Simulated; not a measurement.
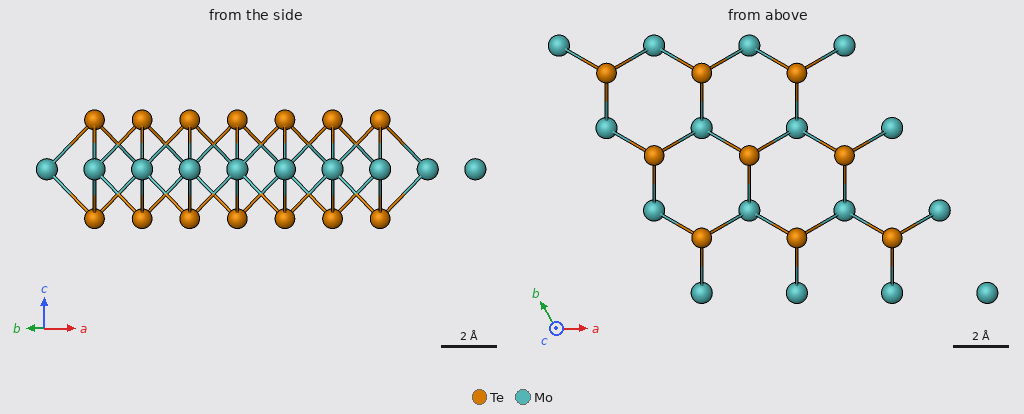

A ball-and-stick picture of a periodic sheet, seen from the side and from above. The surface normal points up in side views; the vacuum is left out. 3×3 cells are drawn in the plane, with atoms at the edges repeated.

The cell holds 2 Te, 1 Mo.

Question: Which atoms form the outer planes?

Answer: The top face ends in Te, the bottom face in Te. The two faces are alike.

Question: What is the thickness of the slab?

Answer: About 3.6 Å from the lowest to the highest atom.

Question: Give the sequence of planes from the top.

Answer: Three planes: Te / Mo / Te.

Question: Describe the bonded network.

Answer: The neighbours of Te are three Mo in a trigonal pyramidal arrangement at about 2.7 Å. Each Mo has six Te in a trigonal prismatic arrangement at about 2.7 Å. The bonds build Te2Mo layers parallel to the surface.

It goes back to a structure listed in the Materials Project, with elements exchanged, so it need not be a known form of the compound. This is the structure after a relaxation with DFT PBE+D3(BJ), scalar-relativistic, plane waves, PAW.

Time and hardware: the PBE+D3(BJ) cell relaxation behind this (3 atoms in its input) took 45 s on one thread of AMD EPYC 9B14 (Zen 4), with a peak memory of 0.54 GiB. The host was shared, so the time is rough. The program was a development build.
